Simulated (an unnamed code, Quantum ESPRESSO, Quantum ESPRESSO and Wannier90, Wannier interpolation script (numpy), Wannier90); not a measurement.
# Zr: intrinsic spin Hall effect

How well does Zr turn a charge current into a spin current?

Program: Quantum ESPRESSO and Wannier90. Level of theory: PBE, plane waves, spinors with spin–orbit coupling; Wannier interpolation. Results are calculated unless marked as measured.

### Step 1. Starting point

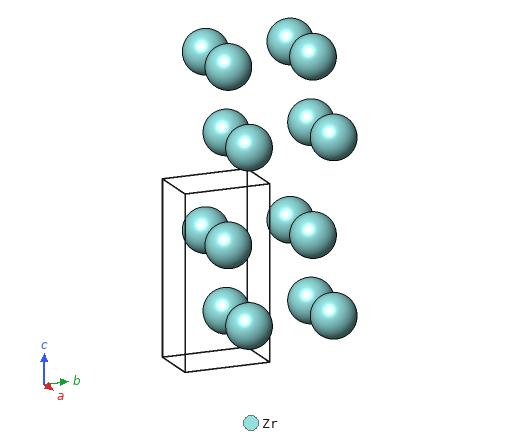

The starting structure, seen slightly off an axis (zirconium light teal). 2×2×2 cells are drawn.

The cell is taken from the Crystallography Open Database. 

### Step 2. The state with spin–orbit coupling

Without spin–orbit coupling the spin Hall conductivity of a non-magnetic crystal vanishes, so the run uses two-component states. It also sets the energy scale for the windows of the Wannier step.

The input, scf.in:

```
&control
  calculation = 'scf', prefix = 'w', outdir = './tmp', pseudo_dir = './pseudo'
/
&system
  ibrav = 0, nat = 2, ntyp = 1
  ecutwfc = 56
  occupations = 'smearing', smearing = 'fd', degauss = 0.003675
  nbnd = 55
  noncolin = .true., lspinorb = .true.
/
&electrons
  conv_thr = 1e-09, mixing_beta = 0.4, mixing_mode = 'plain', electron_maxstep = 100
/
CELL_PARAMETERS angstrom
 3.23200000 0.00000000 0.00000000
 -1.61600000 2.79899410 0.00000000
 0.00000000 0.00000000 5.14700000
ATOMIC_SPECIES
 Zr 1.0 Zr.upf
ATOMIC_POSITIONS crystal
 Zr 0.33333333 0.66666667 0.25000000
 Zr 0.66666667 0.33333333 0.75000000
K_POINTS automatic
 8 8 4 0 0 0
```

Run with:

```bash
$ OMP_NUM_THREADS=1 mpirun -n 2 pw.x -nk 2 -in scf.in > scf.out
```

What it wrote:

```text
[excerpt: banner, timings and solver notes left out]
Program PWSCF v.7.5 starts
     bravais-lattice index     =            0
     lattice parameter (alat)  =       6.1076  a.u.
     unit-cell volume          =     314.2130 (a.u.)^3
     number of atoms/cell      =            2
     number of atomic types    =            1
     number of electrons       =        24.00
     number of Kohn-Sham states=           55
     kinetic-energy cutoff     =      56.0000  Ry
     charge density cutoff     =     224.0000  Ry
     scf convergence threshold =      1.0E-09
     mixing beta               =       0.4000
     number of iterations used =            8  plain     mixing
     Exchange-correlation= PBE
                           (   1   4   3   4   0   0   0)
     Non magnetic calculation with spin-orbit
     celldm(1)=   6.107595  celldm(2)=   0.000000  celldm(3)=   0.000000
     celldm(4)=   0.000000  celldm(5)=   0.000000  celldm(6)=   0.000000
     crystal axes: (cart. coord. in units of alat)
               a(1) = (   1.000000   0.000000   0.000000 )
               a(2) = (  -0.500000   0.866025   0.000000 )
               a(3) = (   0.000000   0.000000   1.592512 )
     reciprocal axes: (cart. coord. in units 2 pi/alat)
               b(1) = (  1.000000  0.577350 -0.000000 )
               b(2) = (  0.000000  1.154701  0.000000 )
               b(3) = (  0.000000 -0.000000  0.627939 )
     PseudoPot. # 1 for Zr read from file:
     ./pseudo/Zr.upf
     Pseudo is Norm-conserving + core correction, Zval = 12.0
     Generated using ONCVPSP code by D. R. Hamann
     atomic species   valence    mass     pseudopotential
     Zr               12.00     1.00000     Zr( 1.00)
     24 Sym. Ops., with inversion, found (12 have fractional translation)
   Cartesian axes
     site n.     atom                  positions (alat units)
         1        Zr     tau(   1) = (  -0.0000000   0.5773503   0.3981281  )
         2        Zr     tau(   2) = (   0.5000000   0.2886751   1.1943843  )
     number of k points=    30  Fermi-Dirac smearing, width (Ry)=  0.0037
                       cart. coord. in units 2pi/alat
        k(    1) = (   0.0000000   0.0000000   0.0000000), wk =   0.0039062
        k(    2) = (   0.0000000   0.0000000   0.1569847), wk =   0.0078125
        k(    3) = (   0.0000000   0.0000000  -0.3139693), wk =   0.0039062
        k(    4) = (   0.0000000   0.1443376   0.0000000), wk =   0.0234375
        k(    5) = (   0.0000000   0.1443376   0.1569847), wk =   0.0468750
        k(    6) = (   0.0000000   0.1443376  -0.3139693), wk =   0.0234375
        k(    7) = (   0.0000000   0.2886751   0.0000000), wk =   0.0234375
[... cut ...]
   -12.2658 -12.2658 -12.2259 -12.2259 -12.1589 -12.1589 -11.9989 -11.9989
    12.0325  12.0325  12.4903  12.4903  12.5944  12.5944  13.1799  13.1799
    14.3132  14.3132  14.5736  14.5736  15.8323  15.8323  18.2461  18.2461
    18.7476  18.7476  18.8903  18.8903  20.5263  20.5263  20.8127  20.8127
    21.5321  21.5321  24.7701  24.7701  26.2133  26.2133  26.4389  26.4389
    26.5403  26.5403  27.6098  27.6098  27.9108  27.9108  33.0422
          k = 0.2500 0.5774 0.1570 (  2231 PWs)   bands (ev):
   -34.5364 -34.5364 -34.5215 -34.5215 -13.9381 -13.9381 -13.9110 -13.9110
   -12.3652 -12.3652 -12.2222 -12.2222 -12.0871 -12.0871 -11.9433 -11.9433
    11.9999  11.9999  12.7531  12.7531  12.8647  12.8647  12.9076  12.9076
    14.1682  14.1682  14.4349  14.4349  15.8363  15.8363  17.5472  17.5472
    18.3404  18.3404  18.9270  18.9270  20.8830  20.8830  21.0884  21.0884
    22.9249  22.9249  24.3146  24.3146  24.6601  24.6601  26.2301  26.2301
    27.6333  27.6333  28.1139  28.1139  29.2430  29.2430  32.7304
          k = 0.2500 0.5774-0.3140 (  2236 PWs)   bands (ev):
   -34.5289 -34.5289 -34.5289 -34.5289 -13.9494 -13.9494 -13.9221 -13.9221
   -12.4160 -12.4160 -12.2305 -12.2305 -12.0493 -12.0493 -11.8900 -11.8900
    12.2200  12.2200  12.2521  12.2521  13.2524  13.2524  13.2912  13.2912
    14.0454  14.0454  14.0882  14.0882  16.1808  16.1808  16.2529  16.2529
    18.6271  18.6271  18.6362  18.6362  21.5920  21.5920  21.5922  21.5922
    23.6814  23.6814  23.7007  23.7007  24.8753  24.8753  24.9189  24.9189
    28.5257  28.5257  28.5295  28.5295  30.8925  30.8962  30.8997
     the Fermi energy is    14.1636 ev
!    total energy              =    -202.48186088 Ry
     estimated scf accuracy    <          1.4E-10 Ry
     smearing contrib. (-TS)   =      -0.00103198 Ry
     internal energy E=F+TS    =    -202.48082889 Ry
     The total energy is F=E-TS. E is the sum of the following terms:
     one-electron contribution =     -35.63590247 Ry
     hartree contribution      =      27.36207572 Ry
     xc contribution           =     -40.06962143 Ry
     ewald contribution        =    -154.13738072 Ry
     convergence has been achieved in   8 iterations
     XML data file, charge density, pseudopotentials, collected wavefunctions
     Called by init_run:
     Called by electrons:
     Called by c_bands:
     Called by *egterg:
     Called by h_psi:
                                        0.00s GPU  (     520 calls)
     General routines
     Parallel routines
=------------------------------------------------------------------------------=
   JOB DONE.
=------------------------------------------------------------------------------=
=------------------------------------------------------------------------------=
   JOB DONE.
=------------------------------------------------------------------------------=
```

The job ended after 47 s (2 MPI ranks of Intel Xeon at 2.70GHz, shared host).

Numbers from this step:

| Item | Value |
| --- | --- |
| Fermi energy | 14.16 eV |

The run, held to time reversal, converged; its Fermi energy lies at 14.16 eV on this program's zero.

### Step 3. Reference path

A path that lies mostly off the mesh serves as the test of the interpolation.

The input, bands.in:

```
&control
  calculation = 'bands', prefix = 'w', outdir = './tmp', pseudo_dir = './pseudo', verbosity = 'low'
/
&system
  ibrav = 0, nat = 2, ntyp = 1
  ecutwfc = 56
  occupations = 'smearing', smearing = 'fd', degauss = 0.003675
  nbnd = 55
  noncolin = .true., lspinorb = .true.
/
&electrons
  conv_thr = 1e-09, mixing_beta = 0.4, mixing_mode = 'plain', electron_maxstep = 100, diago_full_acc = .true.
/
CELL_PARAMETERS angstrom
 3.23200000 0.00000000 0.00000000
 -1.61600000 2.79899410 0.00000000
 0.00000000 0.00000000 5.14700000
ATOMIC_SPECIES
 Zr 1.0 Zr.upf
ATOMIC_POSITIONS crystal
 Zr 0.33333333 0.66666667 0.25000000
 Zr 0.66666667 0.33333333 0.75000000
K_POINTS crystal_b
6
 0.00000000 0.00000000 0.00000000 10
 0.50000000 -0.00000000 0.00000000 10
 0.33333333 0.33333333 0.00000000 10
 0.00000000 0.00000000 0.00000000 10
 0.00000000 0.00000000 0.50000000 10
 0.50000000 -0.00000000 0.50000000 10
```

Run with:

```bash
$ OMP_NUM_THREADS=1 mpirun -n 2 pw.x -nk 2 -in bands.in > bands.out
```

What it wrote:

```text
[excerpt: banner, timings and solver notes left out]
[banner, memory and clock lines left out]
     bravais-lattice index     =            0
     lattice parameter (alat)  =       6.1076  a.u.
     unit-cell volume          =     314.2130 (a.u.)^3
     number of atoms/cell      =            2
     number of atomic types    =            1
     number of electrons       =        24.00
     number of Kohn-Sham states=           55
     kinetic-energy cutoff     =      56.0000  Ry
     charge density cutoff     =     224.0000  Ry
     Exchange-correlation= PBE
[...]
-34.5378 -34.5378 -34.5378 -34.5378 -13.9342 -13.9342 -13.9342 -13.9342
   -12.3119 -12.3119 -12.3119 -12.3119 -11.8986 -11.8986 -11.8986 -11.8986
    11.2600  11.2600  11.2600  11.2600  13.0703  13.0703  13.0703  13.0703
    15.7458  15.7458  15.7458  15.7458  16.3360  16.3360  16.3360  16.3360
    19.2344  19.2344  19.2344  19.2344  19.3544  19.3544  19.3544  19.3544
    23.2744  23.2744  23.2744  23.2744  27.0316  27.0316  27.0316  27.0316
    27.4882  27.4882  27.4882  27.4882  30.3529  30.3529  30.3529
     XML data file, pseudopotentials, collected wavefunctions
                                        0.00s GPU  (    1030 calls)
                                        0.00s GPU  (    1030 calls)
```

Wall time 73 s (2 MPI ranks).

### Step 4. States on the Wannier mesh

This interface needs every point of a uniform mesh, without symmetry, and many empty states for the outer window.

The input, nscf.in:

```
&control
  calculation = 'nscf', prefix = 'w', outdir = './tmp', pseudo_dir = './pseudo', verbosity = 'low'
/
&system
  ibrav = 0, nat = 2, ntyp = 1
  ecutwfc = 56
  occupations = 'smearing', smearing = 'fd', degauss = 0.003675
  nbnd = 90
  noncolin = .true., lspinorb = .true.
  nosym = .true., noinv = .true.
/
&electrons
  conv_thr = 1e-09, mixing_beta = 0.4, mixing_mode = 'plain', electron_maxstep = 100, diago_full_acc = .true.
/
CELL_PARAMETERS angstrom
 3.23200000 0.00000000 0.00000000
 -1.61600000 2.79899410 0.00000000
 0.00000000 0.00000000 5.14700000
ATOMIC_SPECIES
 Zr 1.0 Zr.upf
ATOMIC_POSITIONS crystal
 Zr 0.33333333 0.66666667 0.25000000
 Zr 0.66666667 0.33333333 0.75000000
K_POINTS crystal
75
 0.0000000000 0.0000000000 0.0000000000 0.01333333
 0.0000000000 0.0000000000 0.3333333333 0.01333333
 0.0000000000 0.0000000000 0.6666666667 0.01333333
 ... (the rest of the uniform mesh)
```

Run with:

```bash
$ OMP_NUM_THREADS=1 mpirun -n 2 pw.x -nk 2 -in nscf.in > nscf.out
```

What it wrote:

```text
[excerpt: banner, timings and solver notes left out]
[banner, memory and clock lines left out]
     bravais-lattice index     =            0
     lattice parameter (alat)  =       6.1076  a.u.
     unit-cell volume          =     314.2130 (a.u.)^3
     number of atoms/cell      =            2
     number of atomic types    =            1
     number of electrons       =        24.00
     number of Kohn-Sham states=           90
     kinetic-energy cutoff     =      56.0000  Ry
     charge density cutoff     =     224.0000  Ry
[...]
33.1002  33.1002  33.6820  33.6820  35.5314  35.5314  35.6476  35.6476
    36.9458  36.9458  37.2815  37.2815  39.2968  39.2968  40.0747  40.0747
    40.2265  40.2265  42.2972  42.2972  42.5284  42.5284  42.8324  42.8324
    44.0706  44.0706  45.5930  45.5930  47.5917  47.5917  47.6210  47.6210
    48.4954  48.4954
     the Fermi energy is    13.9955 ev
     (compare with:    14.1636 eV, computed in scf)
     XML data file, pseudopotentials, collected wavefunctions
                                        0.00s GPU  (    1405 calls)
                                        0.00s GPU  (    1405 calls)
```

Run time: 3.6 min. Hardware: 2 MPI ranks.

### Step 5. Overlaps, projections and spin matrices

Overlaps between neighbouring points give spreads and the position operator; the spin matrices serve the spin current.

The input, pw2wan.in:

```
&inputpp
  outdir = './tmp', prefix = 'w', seedname = 'w'
  write_mmn = .true., write_amn = .true., write_spn = .true., spn_formatted = .true.
/
```

Run with:

```bash
$ OMP_NUM_THREADS=1 mpirun -n 2 pw2wannier90.x -in pw2wan.in > pw2wannier90.out
```

What it wrote:

```text
[excerpt: banner, timings and solver notes left out]
[banner, memory and clock lines left out]
     Reading nscf_save data
     ./tmp/w.save/
     IMPORTANT: XC functional enforced from input :
     Exchange-correlation= PBE
                           (   1   4   3   4   0   0   0)
     Any further DFT definition will be discarded
     Please, verify this is what you really want
     Reading collected, re-writing distributed wavefunctions
      Spin CASE ( non-collinear )
  Wannier mode is: standalone
  -----------------
  *** Reading nnkp
  -----------------
[...]
-0.000005    0.577353    0.398128  1  1  1    1.000000
[... cut ...]
  *** Compute  A projections
  Number of local k points =       75
  AMN calculated
  ---------------
  *** Compute  M
  ---------------
  Number of local k points =       75
  MMN calculated
  ------------------
  *** Compute  Spin
  ------------------
  Number of local k points =       75
  SPIN calculated
  *** Orbital terms are not computed
  *** SHC terms are not computed
  ----------------
  *** Write bands
  ----------------
  *** Plot info is not printed
  *** Parity info is not printed
  ------------
  *** Stop pp
  ------------
     Internal routines:
     Internal routines:
```

Elapsed: 45 s, on 2 MPI ranks; 88 s of CPU time.

### Step 6. A changed input

This run tests a mistake that is easy to make.

The input, w.win:

```
num_wann = 36
num_bands = 74
exclude_bands = 1-16
dis_win_max = 47.29
dis_froz_max = 31.47
dis_num_iter = 100
dis_conv_tol = 1e-7
dis_mix_ratio = 0.8
num_iter = 0
conv_tol = 1e-6
conv_window = 4
num_print_cycles = 50
guiding_centres = true
spinors = true
spn_formatted = true
write_u_matrices = true
begin projections
f=0.333333,0.666667,0.250000:s;p;d
f=0.666667,0.333333,0.750000:s;p;d
end projections
begin unit_cell_cart
ang
 3.23200000 0.00000000 0.00000000
 -1.61600000 2.79899410 0.00000000
 0.00000000 0.00000000 5.14700000
end unit_cell_cart
begin atoms_frac
Zr 0.33333333 0.66666667 0.25000000
Zr 0.66666667 0.33333333 0.75000000
end atoms_frac
mp_grid = 5 5 3
begin kpoints
 0.0000000000 0.0000000000 0.0000000000
 0.0000000000 0.0000000000 0.3333333333
 0.0000000000 0.0000000000 0.6666666667
 ... (the rest of the uniform mesh)
end kpoints
```

Run with:

```bash
$ OMP_NUM_THREADS=1 wannier90.x w > wannier90_bad.out
```

What it wrote:

```text
[excerpt: banners, tables of k-points and intermediate centres left out]
                                    SYSTEM
                                    ------
                              Lattice Vectors (Ang)
                    a_1     3.232000   0.000000   0.000000
                    a_2    -1.616000   2.798994   0.000000
                    a_3     0.000000   0.000000   5.147000
                   Unit Cell Volume:      46.56156  (Ang^3)
                        Reciprocal-Space Vectors (Ang^-1)
                    b_1     1.944055   1.122401  -0.000000
                    b_2     0.000000   2.244801   0.000000
                    b_3     0.000000  -0.000000   1.220747
 *----------------------------------------------------------------------------*
 |   Site       Fractional Coordinate          Cartesian Coordinate (Ang)     |
 +----------------------------------------------------------------------------+
 | zr   1   0.33333   0.66667   0.25000   |   -0.00000   1.86600   1.28675    |
 | zr   2   0.66667   0.33333   0.75000   |    1.61600   0.93300   3.86025    |
 *----------------------------------------------------------------------------*
                                ------------
                                K-POINT GRID
[... cut ...]
 | The following shells are used:                       1,  2                 |
 +----------------------------------------------------------------------------+
 |                        Shell   # Nearest-Neighbours                        |
 |                        -----   --------------------                        |
 |                          1               2                                 |
 |                          2               6                                 |
 +----------------------------------------------------------------------------+
 | Completeness relation is fully satisfied [Eq. (B1), PRB 56, 12847 (1997)]  |
 +----------------------------------------------------------------------------+
 |                  b_k Vectors (Ang^-1) and Weights (Ang^2)                  |
 |                  ----------------------------------------                  |
 |            No.         b_k(x)      b_k(y)      b_k(z)        w_b           |
 |            ---        --------------------------------     --------        |
 +----------------------------------------------------------------------------+
 |                           b_k Directions (Ang^-1)                          |
 |                           -----------------------                          |
 |            No.           x           y           z                         |
 |            ---        --------------------------------                     |
 +----------------------------------------------------------------------------+
 Starting a new Wannier90 calculation ...
 Reading overlaps from w.mmn
 Reading projections from w.amn
 *------------------------------- DISENTANGLE --------------------------------*
 +----------------------------------------------------------------------------+
 |                              Energy  Windows                               |
 |                              ---------------                               |
 |                   Outer:    8.47645  to   47.29000  (eV)                   |
 |                   Inner:    8.47645  to   31.47000  (eV)                   |
 +----------------------------------------------------------------------------+
 ERROR AT K-POINT    1 THERE ARE 40 BANDS INSIDE THE INNER WINDOW AND ONLY36 TARGET BANDS
BANDS: (eV)   8.47645    8.47645   11.09448   11.09448   14.93365   14.93365   15.03242   15.03242   15.13248   15.13248
  15.29253   15.29253   15.61874   15.61874   15.73237   15.73237   16.23330   16.23330   16.29432   16.29432
  18.51909   18.51909   18.59455   18.59455   23.28339   23.28339   24.69989   24.69989   26.40584   26.40584
  27.56462   27.56462   30.90018   30.90018   30.94945   30.94945   30.96674   30.96674   31.14998   31.14998
  31.52597   31.52597   34.01822   34.01822   34.06645   34.06645   36.16443   36.16443   36.19421   36.19421
  38.38906   38.38906   39.22295   39.22295   42.28520   42.28520   42.31644   42.31644   42.32883   42.32883
  42.69770   42.69770   42.89571   42.89571   45.30892   45.30892   46.77114   46.77114   47.04774   47.04774
 Exiting.......
 dis_windows: More states in the frozen window than target WFs
 (rank: 0)
```

The input was rejected at the start.

The program's message: “dis_windows: More states in the frozen window than target WFs”

The fault put into the input: more frozen states than functions.

Every frozen state needs a function of its own, and at some k-point this window holds more states than there are functions. The top of the frozen window has to come down.

(Part 1 of 3 ends here.)

[Logs and program files are shortened in this print: banners, set-up blocks, solver, clock and traceback lines can be left out without a mark of their own.]

[Logs are printed without paths, hosts, clocks, repeated set-up lines and the standing remarks that a program may print on its own settings, such as how far it seeks lower states.]

[Hosts, paths, dates, database ids (printed as entryN), source tags and the programs' standing remarks are cut or masked in the printed files.]

[Where a cell is said to come from a database of computed structures, the database is the Materials Project.]

[Lattice constants of own cells that a recipe calls measured were typed without a cited source.]
